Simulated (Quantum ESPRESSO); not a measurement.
# Bands by layer and vacuum level of the (311) face of fcc Al (9-atom slab), part 9 of 9

Wanted: the bands by layer, the work function or ionisation potential, and valence spectra of the (311) face of fcc Al (9-atom slab).

Quantum ESPRESSO 7.5; DFT, PBEsol, plane waves, ultrasoft GBRV pseudopotentials, scalar-relativistic.

So far, work function, upper face (eV): step 5 (planar potential and vacuum level) 4.36; step 11 (other settings: planar potential: ecutrho = 480.0) 4.36.

## Step 12: Projected DOS and spectra: ecutrho = 480.0

Level of this step: DFT, PBEsol, plane waves, ultrasoft GBRV pseudopotentials, scalar-relativistic; changed: ecutrho = 480.0 (Quantum ESPRESSO).

projwfc.x splits the states by atom and shell, which the spectra need, since each shell has its own cross section.

The input, projwfc.in:

```
&projwfc
  prefix = 'pes'
  outdir = './tmp'
  filpdos = 'pes'
  ngauss = 0
  degauss = 0.01102
  DeltaE = 0.05
  Emin = -29.16
  Emax = 12.84
/
```

The run is started by

```
> OMP_NUM_THREADS=1 mpirun -n 8 projwfc.x -in projwfc.in > projwfc.out
```

What it wrote:

```text
[banner, memory and clock lines left out]
Program PROJWFC v.7.5 starts

          URL

     ./tmp/pes.save/

     IMPORTANT: XC functional enforced from input :
     Exchange-correlation= PBESOL
                           (   1   4  10   8   0   0   0)
     Any further DFT definition will be discarded
     Please, verify this is what you really want

     negative rho (up, down):  1.304E-04 0.000E+00

     Gaussian broadening (read from input): ngauss,degauss=   0    0.011020

     Calling projwave ....
     one sub-group per band group will be used

     linear algebra parallelized on   4 procs

  Problem Sizes
  natomwfc =           36
  nx       =           18
  nbnd     =           23
  nkstot   =           91
  npwx     =         1314
  nkb      =           81

     Atomic states used for projection
     (read from pseudopotential files):

     state #   1: atom   1 (Al ), wfc  1 (l=0 m= 1)
     state #   2: atom   1 (Al ), wfc  2 (l=1 m= 1)
     state #   3: atom   1 (Al ), wfc  2 (l=1 m= 2)
     state #   4: atom   1 (Al ), wfc  2 (l=1 m= 3)
     state #   5: atom   2 (Al ), wfc  1 (l=0 m= 1)
     state #   6: atom   2 (Al ), wfc  2 (l=1 m= 1)
     state #   7: atom   2 (Al ), wfc  2 (l=1 m= 2)
     state #   8: atom   2 (Al ), wfc  2 (l=1 m= 3)
     state #   9: atom   3 (Al ), wfc  1 (l=0 m= 1)
     state #  10: atom   3 (Al ), wfc  2 (l=1 m= 1)
     state #  11: atom   3 (Al ), wfc  2 (l=1 m= 2)
     state #  12: atom   3 (Al ), wfc  2 (l=1 m= 3)
     state #  13: atom   4 (Al ), wfc  1 (l=0 m= 1)
     state #  14: atom   4 (Al ), wfc  2 (l=1 m= 1)
     state #  15: atom   4 (Al ), wfc  2 (l=1 m= 2)
     state #  16: atom   4 (Al ), wfc  2 (l=1 m= 3)
[...]
state #  29: atom   8 (Al ), wfc  1 (l=0 m= 1)
     state #  30: atom   8 (Al ), wfc  2 (l=1 m= 1)
     state #  31: atom   8 (Al ), wfc  2 (l=1 m= 2)
     state #  32: atom   8 (Al ), wfc  2 (l=1 m= 3)
     state #  33: atom   9 (Al ), wfc  1 (l=0 m= 1)
     state #  34: atom   9 (Al ), wfc  2 (l=1 m= 1)
     state #  35: atom   9 (Al ), wfc  2 (l=1 m= 2)
     state #  36: atom   9 (Al ), wfc  2 (l=1 m= 3)

 k =   0.0000000000  0.0000000000  0.0000000000
==== e(   1) =    -9.94597 eV ====
     psi = 0.174*[#  17]+0.151*[#  13]+0.151*[#  21]+0.114*[#   9]+0.114*[#  25]
          +0.058*[#   5]+0.058*[#  29]+0.029*[#   1]+0.029*[#  33]+0.021*[#   6]
          +0.021*[#  30]+0.018*[#   2]+0.018*[#  34]+0.015*[#  10]+0.015*[#  26]
          +0.005*[#  14]+0.005*[#  22]
    |psi|^2 = 0.994
==== e(   2) =    -9.10271 eV ====
     psi = 0.120*[#  18]+0.107*[#   9]+0.107*[#  25]+0.103*[#   5]+0.103*[#  29]
          +0.073*[#  14]+0.073*[#  22]+0.066*[#   1]+0.066*[#  33]+0.039*[#  13]
          +0.039*[#  21]+0.028*[#   2]+0.028*[#  34]+0.015*[#  10]+0.015*[#  26]
          +0.006*[#   6]+0.006*[#  30]
    |psi|^2 = 0.994
==== e(   3) =    -7.85598 eV ====
     psi = 0.134*[#  10]+0.134*[#  26]+0.098*[#   1]+0.098*[#  33]+0.089*[#   5]
          +0.089*[#  29]+0.088*[#  14]+0.088*[#  22]+0.060*[#  17]+0.017*[#  13]
          +0.017*[#  21]+0.016*[#   9]+0.016*[#  25]+0.014*[#   2]+0.014*[#  34]
          +0.011*[#   6]+0.011*[#  30]
    |psi|^2 = 0.994
==== e(   4) =    -6.16429 eV ====
     psi = 0.125*[#  18]+0.123*[#   1]+0.123*[#  33]+0.114*[#  10]+0.114*[#  26]
          +0.086*[#   6]+0.086*[#  30]+0.053*[#  13]+0.053*[#  21]+0.035*[#   5]
          +0.035*[#  29]+0.014*[#   9]+0.014*[#  25]+0.008*[#  14]+0.008*[#  22]
          +0.001*[#   8]+0.001*[#  32]
    |psi|^2 = 0.994
==== e(   5) =    -4.14865 eV ====
     psi = 0.151*[#   1]+0.151*[#  33]+0.136*[#   6]+0.136*[#  30]+0.118*[#  14]
          +0.118*[#  22]+0.051*[#  17]+0.034*[#   9]+0.034*[#  25]+0.021*[#   2]
          +0.021*[#  34]+0.005*[#   8]+0.005*[#  32]+0.002*[#  12]+0.002*[#  28]

    |psi|^2 = 0.990
==== e(   6) =    -3.58889 eV ====
     psi = 0.235*[#  20]+0.191*[#  16]+0.191*[#  24]+0.102*[#  12]+0.102*[#  28]
          +0.028*[#   8]+0.028*[#  32]+0.023*[#   5]+0.023*[#  29]+0.014*[#   9]
          +0.014*[#  25]+0.006*[#   1]+0.006*[#  33]+0.005*[#  10]+0.005*[#  26]
          +0.004*[#   6]+0.004*[#  30]+0.004*[#  13]+0.004*[#  21]+0.003*[#   4]
          +0.003*[#  36]+0.002*[#  18]
    |psi|^2 = 0.997
==== e(   7) =    -3.45931 eV ====
     psi = 0.163*[#  17]+0.137*[#  13]+0.137*[#  21]+0.066*[#  12]+0.066*[#  28]
          +0.064*[#   9]+0.064*[#  25]+0.055*[#   8]+0.055*[#  32]+0.027*[#  16]
          +0.027*[#  24]+0.022*[#   5]+0.022*[#  29]+0.020*[#   4]+0.020*[#  36]
          +0.007*[#   6]+0.007*[#  30]+0.006*[#  10]+0.006*[#  26]+0.005*[#   1]
[...]
|psi|^2 = 0.985
==== e(   8) =    -2.69642 eV ====
     psi = 0.109*[#   8]+0.109*[#  32]+0.083*[#   9]+0.083*[#  25]+0.062*[#  18]
[...]
+0.001*[#   2]+0.001*[#  34]+0.001*[#  10]+0.001*[#  26]
    |psi|^2 = 0.987
==== e(   9) =    -2.61786 eV ====
     psi = 0.132*[#  12]+0.132*[#  28]+0.093*[#   5]+0.093*[#  29]+0.075*[#  16]
[...]
+0.002*[#  14]+0.002*[#  22]+0.002*[#  26]
    |psi|^2 = 0.987
==== e(  10) =    -2.20258 eV ====
     psi = 0.120*[#   1]+0.120*[#  33]+0.111*[#  18]+0.082*[#   2]+0.082*[#  34]
[...]
+0.002*[#  28]
    |psi|^2 = 0.985
==== e(  11) =    -1.52408 eV ====
     psi = 0.106*[#   4]+0.106*[#  36]+0.101*[#  17]+0.095*[#   8]+0.095*[#  32]
[...]
+0.004*[#  30]+0.004*[#   2]+0.004*[#  34]
    |psi|^2 = 0.984
==== e(  12) =    -1.15129 eV ====
     psi = 0.140*[#  20]+0.095*[#   5]+0.095*[#  29]+0.068*[#   8]+0.068*[#  32]
[...]
+0.002*[#  33]
    |psi|^2 = 0.976
==== e(  13) =    -0.06055 eV ====
     psi = 0.223*[#   2]+0.223*[#  34]+0.080*[#  14]+0.080*[#  22]+0.067*[#   1]
[...]
+0.002*[#  28]+0.001*[#   4]+0.001*[#  36]
    |psi|^2 = 0.975
==== e(  14) =     0.10189 eV ====
     psi = 0.129*[#   4]+0.129*[#  36]+0.087*[#  18]+0.086*[#  13]+0.086*[#  21]
[...]
+0.007*[#  24]
    |psi|^2 = 0.977
==== e(  15) =     0.46961 eV ====
     psi = 0.135*[#  16]+0.135*[#  24]+0.073*[#   5]+0.073*[#  29]+0.057*[#   6]
[...]
+0.003*[#  13]+0.003*[#  21]+0.001*[#   9]+0.001*[#  25]
    |psi|^2 = 0.967
==== e(  16) =     1.86985 eV ====
     psi = 0.129*[#   2]+0.129*[#  34]+0.114*[#   6]+0.114*[#  30]+0.057*[#  20]
[...]
+0.001*[#  24]
    |psi|^2 = 0.968
[...]
+0.002*[#  26]
[...]
+0.004*[#  33]
[...]
+0.001*[#  34]
[...]
+0.002*[#  26]
[...]
+0.002*[#  30]+0.002*[#   5]+0.002*[#  29]
[...]
k =   0.0000000000  0.0335012685  0.0000000000
[...]
+0.003*[#  12]+0.003*[#  28]+0.002*[#   8]+0.002*[#  32]
[...]
+0.002*[#  28]+0.001*[#   4]+0.001*[#  36]
[...]
+0.001*[#  36]
[...]
+0.002*[#   8]+0.002*[#  32]
[...]
+0.002*[#  30]+0.001*[#  18]
[...]
+0.001*[#  36]
[...]
+0.002*[#  26]
[...]
+0.003*[#   2]+0.003*[#  34]
[...]
+0.002*[#   9]+0.002*[#  25]
[...]
+0.011*[#  26]+0.003*[#  20]
[...]
+0.013*[#  33]+0.005*[#  20]
[...]
+0.003*[#   8]+0.003*[#  32]
[...]
+0.005*[#   6]+0.005*[#  30]+0.004*[#  16]+0.004*[#  24]
[...]
+0.002*[#   9]+0.002*[#  25]
[...]
+0.003*[#  16]+0.003*[#  24]
[...]
+0.004*[#   8]+0.004*[#  32]+0.003*[#  10]+0.003*[#  26]
[...]
+0.004*[#  16]+0.004*[#  24]
[...]
+0.002*[#  12]+0.002*[#  28]
[...]
+0.007*[#  32]+0.003*[#  12]+0.003*[#  28]+0.002*[#  18]
[...]
+0.003*[#  18]
[...]
+0.001*[#  30]
[...]
+0.002*[#  22]
[...]
k =   0.0000000000  0.0670025369  0.0000000000
[...]
+0.002*[#  36]
[...]
+0.001*[#  24]
[...]
+0.004*[#  36]+0.002*[#  12]+0.002*[#  28]
[...]
+0.003*[#  33]+0.003*[#  13]+0.003*[#  21]
[...]
+0.004*[#   1]+0.004*[#  33]+0.001*[#   2]+0.001*[#  34]
[...]
k =   0.0000000000  0.1005038054  0.0000000000
[...]
+0.004*[#  24]+0.004*[#  28]+0.003*[#  36]+0.002*[#  20]
[...]
+0.008*[#  25]+0.007*[#  20]+0.002*[#  12]+0.002*[#  28]
[...]
+0.005*[#   9]+0.005*[#  25]+0.003*[#   8]+0.003*[#  32]
[...]
+0.001*[#  16]+0.001*[#  20]+0.001*[#  24]
[...]
k =   0.0000000000  0.1340050738  0.0000000000
[...]
+0.016*[#  12]+0.016*[#  28]+0.012*[#  18]+0.004*[#  17]
[...]
+0.003*[#  16]+0.003*[#  24]+0.002*[#   6]+0.002*[#  30]
[...]
+0.004*[#  26]+0.003*[#   8]+0.003*[#  32]
[...]
k =   0.0000000000  0.1675063423  0.0000000000
[...]
+0.005*[#  22]+0.001*[#   4]+0.001*[#  36]
[...]
+0.005*[#  14]+0.005*[#  22]+0.002*[#   2]+0.002*[#  34]
[...]
+0.001*[#  14]+0.001*[#  22]+0.001*[#  36]
[...]
+0.003*[#  13]+0.003*[#  21]+0.002*[#  16]+0.002*[#  24]
[...]
+0.002*[#  24]+0.002*[#   1]+0.002*[#  33]
[...]
k =   0.0000000000  0.2010076107  0.0000000000
[...]
+0.006*[#  36]+0.004*[#   6]+0.004*[#  30]
[...]
+0.003*[#   5]+0.003*[#  29]+0.002*[#  16]+0.002*[#  24]
[...]
+0.003*[#  10]+0.003*[#  26]+0.002*[#  12]+0.002*[#  28]
[...]
k =   0.0000000000  0.2345088792  0.0000000000
[...]
+0.011*[#  21]+0.011*[#   5]+0.011*[#  29]
[...]
+0.005*[#  24]+0.004*[#   1]+0.004*[#  33]
[...]
k =   0.0000000000  0.2680101476  0.0000000000
[...]
+0.007*[#  13]+0.007*[#  18]+0.007*[#  21]
[...]
+0.002*[#   1]+0.002*[#  33]
[...]
+0.003*[#   4]+0.003*[#  36]
[...]
+0.003*[#  24]+0.003*[#  20]
[...]
+0.013*[#   8]+0.013*[#  32]
[... cut ...]
1]+0.016*[#  15]
[...]
+0.002*[#  11]+0.002*[#  17]+0.002*[#  27]
[...]
k =   0.4444444444  0.2680101486  0.0000000000
[...]
+0.003*[#  26]+0.002*[#   4]+0.002*[#  36]
[...]
+0.002*[#   6]+0.002*[#  30]
[...]
+0.001*[#  22]
[...]
+0.004*[#  34]
[...]
+0.002*[#  20]
[...]
+0.002*[#  34]+0.002*[#  17]+0.001*[#   6]+0.001*[#  30]
[...]
+0.008*[#  27]+0.005*[#  18]+0.003*[#   2]+0.003*[#  34]
[...]
+0.002*[#  11]+0.002*[#  27]+0.002*[#   6]+0.002*[#  30]
[...]
+0.006*[#  28]+0.005*[#   9]+0.005*[#  25]+0.001*[#  18]
[...]
+0.006*[#  20]+0.004*[#  12]+0.004*[#  28]
[...]
+0.007*[#  14]+0.007*[#  22]+0.001*[#   2]+0.001*[#  34]
[...]
+0.002*[#  28]+0.001*[#   8]+0.001*[#  32]
[...]
+0.001*[#  23]
[...]
+0.004*[#  32]+0.001*[#  18]
[...]
+0.001*[#  34]
[...]
+0.005*[#  19]
[...]
+0.001*[#   7]+0.001*[#  31]
[...]
+0.004*[#   1]+0.004*[#  33]+0.004*[#   8]+0.004*[#  32]
    |psi|^2 = 0.902
==== e(  20) =     2.89133 eV ====
     psi = 0.055*[#   4]+0.055*[#  36]+0.046*[#   8]+0.046*[#  32]+0.041*[#  13]
[...]
+0.007*[#  22]+0.007*[#  18]+0.005*[#   6]+0.005*[#  30]
    |psi|^2 = 0.870
==== e(  21) =     3.08301 eV ====
     psi = 0.074*[#   2]+0.074*[#  34]+0.063*[#  18]+0.046*[#   3]+0.046*[#  35]
[...]
|psi|^2 = 0.889
==== e(  22) =     3.59417 eV ====
     psi = 0.074*[#   5]+0.074*[#  29]+0.072*[#   9]+0.072*[#  25]+0.065*[#  10]
[...]
+0.001*[#  32]
    |psi|^2 = 0.839
==== e(  23) =     3.82629 eV ====
     psi = 0.076*[#   6]+0.076*[#  30]+0.062*[#   2]+0.062*[#  34]+0.060*[#  10]
[...]
|psi|^2 = 0.903

 k =   0.4444444444  0.3015114170  0.0000000000
==== e(   1) =    -4.88729 eV ====
     psi = 0.184*[#  19]+0.129*[#  17]+0.115*[#  11]+0.115*[#  27]+0.081*[#  16]
[...]
+0.002*[#  28]
    |psi|^2 = 0.994
==== e(   2) =    -4.80163 eV ====
     psi = 0.159*[#  15]+0.159*[#  23]+0.108*[#  13]+0.108*[#  21]+0.092*[#  20]
[...]
+0.003*[#   2]+0.003*[#  34]+0.003*[#  16]+0.003*[#  24]+0.002*[#  14]
          +0.002*[#  22]+0.001*[#  18]
    |psi|^2 = 0.993
==== e(   3) =    -4.47805 eV ====
     psi = 0.159*[#  19]+0.125*[#  15]+0.125*[#  23]+0.086*[#  11]+0.086*[#  27]
          +0.060*[#  17]+0.057*[#  13]+0.057*[#  21]+0.042*[#   9]+0.042*[#  25]
          +0.033*[#   7]+0.033*[#  31]+0.018*[#   5]+0.018*[#  29]+0.012*[#   3]
          +0.012*[#  35]+0.005*[#   1]+0.005*[#  33]+0.003*[#   6]+0.003*[#  30]
          +0.002*[#   2]+0.002*[#  34]+0.002*[#  10]+0.002*[#  26]
    |psi|^2 = 0.994
==== e(   4) =    -4.08372 eV ====
     psi = 0.146*[#  11]+0.146*[#  27]+0.077*[#   9]+0.077*[#  25]+0.057*[#   8]
          +0.057*[#  32]+0.048*[#  18]+0.047*[#   1]+0.047*[#  33]+0.030*[#   3]
          +0.030*[#  35]+0.024*[#  16]+0.024*[#  24]+0.021*[#   5]+0.021*[#  29]
          +0.015*[#  15]+0.015*[#  23]+0.013*[#   2]+0.013*[#  34]+0.011*[#  12]
          +0.011*[#  28]+0.009*[#   7]+0.009*[#  31]+0.008*[#  13]+0.008*[#  21]
          +0.006*[#  20]+0.004*[#   4
```

Elapsed: 2.1 s, on 8 MPI ranks of Arm Neoverse V2, shared host; 17 s of CPU time.

Numbers from this step:

| Item | Value |
| --- | --- |
| share of occupied states in no projected shell | 0.015 of the occupied states in the window |
| DOS at the Fermi level | 3.862 states/eV/cell |

This run's widths, added to any smearing of the DOS itself: Gaussian 0.35 eV, Lorentzian 0.05 eV. Table of intensity by binding energy, zero at the Fermi level; values in % of the maximum within 13 eV:

```
binding energy (eV)  21.2 eV  40.8 eV  60 eV  1486.7 eV  9251.7 eV
                 -1    0.651    0.628  0.625      0.653      0.652
                  0     44.6     44.5   44.9       45.1       44.7
                  1     85.7     84.5   84.3       85.8       85.6
                  2     83.7     80.3   78.9       82.1       80.6
                  3     83.5     74.0   71.8       83.7       83.9
                  4     73.3     60.0   57.5       75.6       77.6
                  5     76.5     61.4   57.6       77.8       80.2
                  6     60.3     47.0   44.2       62.2       64.1
                  7     58.8     44.2   41.3       61.1       63.6
                  8     51.4     37.0   34.4       54.7       57.6
                  9     33.7     21.3   19.9       38.0       41.4
                 10     25.5     13.2   12.0       31.0       35.6
                 11     3.81     1.63   1.45       4.97       5.99
```

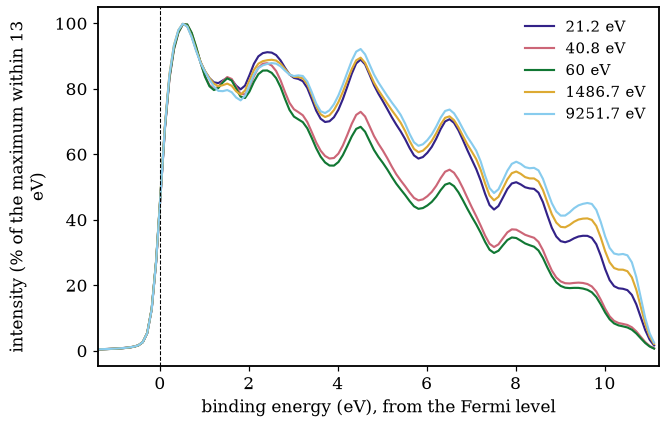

Intensity against binding energy.

Maxima picked by a test of local sharpness, so broad peaks and shoulders can be missing; peaks within 0.45 eV of a curve's cut are left out. Valence peaks, by row:

```
photon energy (eV)  binding energy (eV)  height (% of the maximum within 13 eV)  main shell  its share (%)
              21.2                 9.54                                   35.13       Al 3s          89.79
              21.2                 7.99                                   51.52       Al 3s          85.93
              21.2                 6.49                                   70.76       Al 3s           85.8
              21.2                 4.49                                   88.95       Al 3s          85.31
              21.2                 2.44                                   91.18       Al 3s          79.81
              21.2                 1.54                                   83.38       Al 3s          76.71
              21.2               0.5398                                     100       Al 3s          77.52
              40.8                 7.94                                   37.16       Al 3s          65.81
              40.8                 6.49                                   55.34       Al 3s          67.85
              40.8                 4.49                                   73.02       Al 3s          64.15
              40.8                 2.39                                   87.86       Al 3s          52.58
              40.8                 1.54                                    83.7       Al 3p           53.7
              40.8               0.5398                                     100       Al 3p          55.18
                60                 7.94                                   34.66       Al 3s          58.06
                60                 6.49                                   51.25       Al 3s          60.29
                60                 4.49                                   68.49       Al 3s          56.27
                60                 2.39                                   85.67       Al 3p          55.63
                60                 1.54                                   83.31       Al 3p          61.72
                60               0.5398                                     100       Al 3p          63.12
              1487                 9.59                                   40.43       Al 3s             93
              1487                 7.99                                   54.78       Al 3s          89.58
              1487                 6.49                                   71.68       Al 3s          89.08
              1487                 4.49                                   89.59       Al 3s          89.15
              1487                 2.54                                   88.86       Al 3s          85.33
              1487                 1.54                                   81.59       Al 3s          83.42
              1487               0.5398                                     100       Al 3s          84.79
              9252                 9.64                                   45.15       Al 3s          99.14
              9252                 7.99                                   57.75       Al 3s          98.62
              9252                 6.49                                   73.76       Al 3s          98.53
              9252                 4.49                                   92.24       Al 3s          98.56
              9252                 2.54                                   87.86       Al 3s          98.01
              9252                 1.54                                   79.61       Al 3s          97.73
              9252               0.5398                                     100       Al 3s          97.99
```

Spectra as before, but with a recipe of its own (widths, and in some runs the light), which changes peak heights and what is resolved: Gaussian 0.35 eV, Lorentzian 0.05 eV plus 0 times the binding energy, linear light, analyser at 0°, emission 75° from the normal, Fermi edge at 77 K; some photon energies differ too.

Side by side:

```
                               quantity  this run  base run  difference
DOS at the Fermi level (states/eV/cell)    3.8618    3.8607     0.00110
```

## Step 13: Outcome

```json
{
  "work function": "4.36 eV"
}
```

What this shows: The Fermi level of the (311) face of fcc Al (9-atom slab) lies 4.36 eV below the vacuum. No level with weight over 0.3 between −3.0 and 2.5 eV at the labelled points has over 36 % of its weight in the top region and under 6 % in the middle, the test used here for a surface state; levels near these limits can still be surface states of a thicker slab. At 21.2 eV the valence spectrum has its highest listed peaks within 10.8 eV at 0.5 eV (Al 3p), 1.5 eV (Al 3p), 2.2 eV (Al 3p) and 4.4 eV (Al 3s). At 1486.7 eV the valence spectrum has its highest listed peaks within 10.8 eV at 0.5 eV (Al 3s), 2.4 eV (Al 3s), 4.4 eV (Al 3s) and 6.3 eV (Al 3s). The shell named is the one with most of the intensity, cross sections included, not always the one with most states there. In the main run, from 1486.7 eV towards hard X-rays the Al 3s share grows by 15 points, as its cross section falls more slowly with photon energy than those of the shells it gains on. Small or evenly spaced maxima in the DOS and spectra can be ripples of the k-mesh or the slab's few quantum-well levels. The slab's own atoms span 9.6 Å, so bulk bands appear as a few quantum-well levels, and states of the two faces can mix.

[Logs are printed without paths, hosts, clocks, repeated set-up lines and the standing remarks that a program may print on its own settings, such as how far it seeks lower states.]

[Hosts, paths, dates, database ids (printed as entryN), source tags and the programs' standing remarks are cut or masked in the printed files.]

[Maps of the electrostatic potential energy from the unnamed code leave out the sawtooth potential of an applied field or a dipole correction, so their vacuum need not be flat; work functions include it.]
